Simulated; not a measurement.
# TiNi (Pm-3m): Grüneisen parameters, part 2 of 2

Does TiNi (Pm-3m) expand much on heating, by its phonons?

DFT PBEsol, scalar-relativistic, plane waves, PAW.

So far, highest frequency on the path or at a solved wavevector (cm⁻¹): step 2 (phonons on a q mesh) 290; step 4 (phonons at the other volume, volume ratio 0.97) 304.

### Step 5. Relaxing at another volume, volume ratio 1.03

The volume is scaled by 1.03 and held; symmetry leaves nothing to relax, so this is a single point. The modes can then be followed against volume.

Contents of input.yaml:

```yaml
crystal:
  lattice:
    - [2.9990137404, 0.0, 0.0]
    - [0.0, 2.9990137404, 0.0]
    - [0.0, 0.0, 2.9990137404]
  atoms:
    - { symbol: Ti, position: [0.5, 0.5, 0.5] }
    - { symbol: Ni, position: [0.0, 0.0, 0.0] }
kpoints:
  mp_grid: { grid: [12, 12, 12] }
hamiltonian:
  xc: pbesol
scf:
  occupations: { method: methfessel_paxton, width: 0.15 }
output:
  forces: true
  stress: true
  eigenvalues: true
  write_density: true
  write_potential: true
  elf: true
  volumetric_format: npy
```

Started as:

```console
$ dft run input.yaml --threads 4 --pin off --max-ram 7168MiB --backend cpu --events-out ev --progress --plain --runs-dir out
```

Numbers of over 12 decimals in the logs are rounded to 6 here.

The log of the run:

```text
[...]
Crystal: 2 atoms, lattice volume = 26.973 Å³
Basis set: ecut = 420 eV, 515 PW (Γ), exchange–correlation on 48×48×48 points (8 copies of the dense FFT grid, shifted against one another)
Bands: 19, of which v1, the nominal top of the filled ones, is band 15 counted from 1 (14 counted from 0)
Symmetry: 48 space group operations
[...]
k-points: 84 of 1728
[...]
--- Band table (eV; the first three rows and the last of 84) ---
  k-point 0: bands = [... 11 lower, 14.1508, 14.1508, 14.1508, 16.5740, 16.5740, 18.7131, 18.7131, 18.7131]
  k-point 1: bands = [... 11 lower, 14.1413, 14.1413, 14.1697, 16.5173, 16.5959, 18.5319, 18.5319, 18.6905]
  k-point 2: bands = [... 11 lower, 14.1169, 14.1169, 14.2222, 16.3525, 16.6310, 18.0957, 18.0957, 18.6279]
  k-point 83: bands = [... 11 lower, 13.9775, 13.9775, 13.9775, 14.8761, 14.8761, 19.2425, 19.2425, 22.1545]
[key lines of the parts left out:]
SCF converged after 6 iterations
Free energy (F): -8279.588654 eV
Fermi energy:    16.135575 eV
P = ⅓ Tr σ = -4.8764 GPa (-48.764 kbar)
```

Run time: 1.1 s. Hardware: 4 threads of Arm Neoverse V2, shared host; peak memory 0.35 GiB.

This step gave:

```yaml
pressure: -4.876 GPa
volume_per_atom: 13.49 Å³
```

The run ends at a pressure of -4.88 GPa.

### Step 6. Phonons at the other volume, volume ratio 1.03

The phonons are repeated at this volume on the same k and q meshes.

input.yaml, the sections that differ from step 5:

```yaml
output:
  eigenvalues: true
phonons:
  method: dfpt
  qmesh: [4, 4, 4]
  temperatures: { t_max: 1000, t_step: 50 }
  qpath:
    path:
      - [[0.0, 0.0, 0.0], [0.0, 0.5, 0.0], [0.5, 0.5, 0.0], [0.0, 0.0, 0.0], [0.5, 0.5, 0.5], [0.0, 0.5, 0.0]]
      - [[0.5, 0.5, 0.5], [0.5, 0.5, 0.0]]
    npoints: 10
# crystal, kpoints, hamiltonian, scf: as in step 5
```

The log of the run:

```text
[...]
Crystal: 2 atoms, lattice volume = 26.973 Å³
Basis set: ecut = 420 eV, 515 PW (Γ), exchange–correlation on 48×48×48 points (8 copies of the dense FFT grid, shifted against one another)
Bands: 19, of which v1, the nominal top of the filled ones, is band 15 counted from 1 (14 counted from 0)
Symmetry: 48 space group operations
k-points: 84 of 1728
[...]
k-point 83: bands = [... 11 lower, 13.9775, 13.9775, 13.9775, 14.8760, 14.8760, 19.2425, 19.2425, 22.1544]
[...]
ASR residual: 1.141e-4 → 0.000e0 eV/Å²; symmetrization residual: 1.256e-6 eV/Å²
  ASR residual per site (eV/Å²): 7.26e-6 1.14e-4
  Γ frequencies (cm⁻¹): 0.00 0.00 0.00 199.64 199.64 199.64
--- Phonons (arbitrary-q DFPT): 10 irreducible q on the 4×4×4 mesh ---
[...]
interpolated dispersion: 62 rows × 6 modes
[...]
[key lines of the parts left out:]
SCF converged after 8 iterations
Free energy (F): -8279.588654 eV
Fermi energy:    16.135505 eV
```

Wall time 4.2 min (4 threads); peak memory 1.7 GiB.

Numbers from this step:

```
sum-rule residual before enforcement                    : 1.14e-4 eV/Å²
lowest frequency on the path                            : -94.06 cm⁻¹
highest frequency on the path or at a solved wavevector : 276.4 cm⁻¹
highest optical mode at the zone centre (no LO-TO term) : 199.6 cm⁻¹
lowest optical zone-centre mode                         : 199.6 cm⁻¹
lowest mode on the q mesh (acoustic modes at Γ apart)   : -94.06 cm⁻¹
```

Frequencies (cm⁻¹) solved at each irreducible wavevector; negative means imaginary. Frequencies by wavevector, by row:

```
q in reciprocal lattice units  star  mode 1  mode 2  mode 3  mode 4  mode 5  mode 6
                        0 0 0     1       0       0       0   199.6   199.6   199.6
                     0 0 0.25     6    63.9    63.9      97   185.9   185.9   199.6
                     0 0 -0.5     3      81   122.7   122.7   155.6   155.6   276.4
                  0 0.25 0.25    12   -30.7    69.4    87.9   168.5   201.6   204.2
                  0 0.25 -0.5    12   -58.1    49.2   113.6   147.5   206.1   266.4
                  0 -0.5 -0.5     3   -94.1   -94.1    97.7   141.8   251.9   251.9
               0.25 0.25 0.25     8   -60.1    46.6    46.6   196.9   196.9   204.6
               0.25 0.25 -0.5    12   -79.6    36.9    92.5   183.3   195.2   258.6
               0.25 -0.5 -0.5     6   -54.9   -54.9    79.8   172.1   251.6   251.6
               -0.5 -0.5 -0.5     1    23.3    23.3    23.3   249.4   249.4   249.4
```

The highest optical mode at the zone centre (no LO-TO term) is 199.6 cm⁻¹, -15.3 cm⁻¹ against the base run.

### Step 7. Grüneisen parameters

The Grüneisen parameter of a mode is minus the logarithmic change of its frequency with volume, −d ln ω / d ln V; weighted by heat capacity it gives the expansion.

This step gave:

```
bulk modulus : 176 GPa
```

The phonon branches at the labelled points (cm⁻¹):

```
    point  branch 1  branch 2  branch 3  branch 4  branch 5  branch 6
        Γ         0         0         0       215       215       215
        X        93       133       133       164       164       290
        M       -93       -93       110       151       269       269
        Γ         0         0         0       215       215       215
        R        54        54        54       262       262       262
        X        93       133       133       164       164       290
jump to R        54        54        54       262       262       262
        M       -93       -93       110       151       269       269
```

The same for volume x 0.97:

```
point  branch 1  branch 2  branch 3  branch 4  branch 5  branch 6
    Γ         0         0         0       230       230       230
    X       106       143       143       173       173       304
    M       -93       -93       123       161       286       286
    Γ         0         0         0       230       230       230
    R        75        75        75       276       276       276
    X       106       143       143       173       173       304
    R        75        75        75       276       276       276
    M       -93       -93       123       161       286       286
```

The same for volume x 1.03:

```
point  branch 1  branch 2  branch 3  branch 4  branch 5  branch 6
    Γ         0         0         0       200       200       200
    X        81       123       123       156       156       276
    M       -94       -94        98       142       252       252
    Γ         0         0         0       200       200       200
    R        23        23        23       249       249       249
    X        81       123       123       156       156       276
    R        23        23        23       249       249       249
    M       -94       -94        98       142       252       252
```

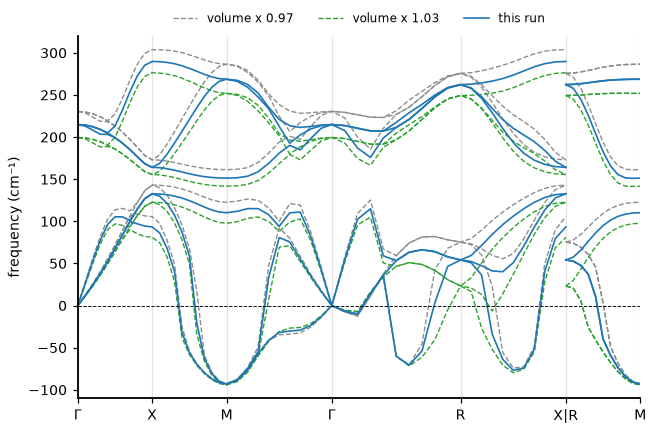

Phonon branches along the path; dashed: volume x 0.97 and volume x 1.03.

### Step 8. Summary of results

- bulk modulus: 176 GPa

No expansion is given, because modes are imaginary at one volume or more. The highest optical mode at Γ goes from 231 to 200 cm⁻¹ as the cell grows, a Grüneisen parameter of 2.40. Branches are matched by rank, so values near crossings are rough. With no gap, or one that is small against the smearing, the frequencies hang on the k mesh and the smearing, most of all near Kohn anomalies. The phonon runs are without spin polarisation, although Ni often carries a moment.

[Logs are printed without paths, hosts, clocks, repeated set-up lines and the standing remarks that a program may print on its own settings, such as how far it seeks lower states.]

[Hosts, paths, dates, database ids (printed as entryN), source tags and the programs' standing remarks are cut or masked in the printed files.]
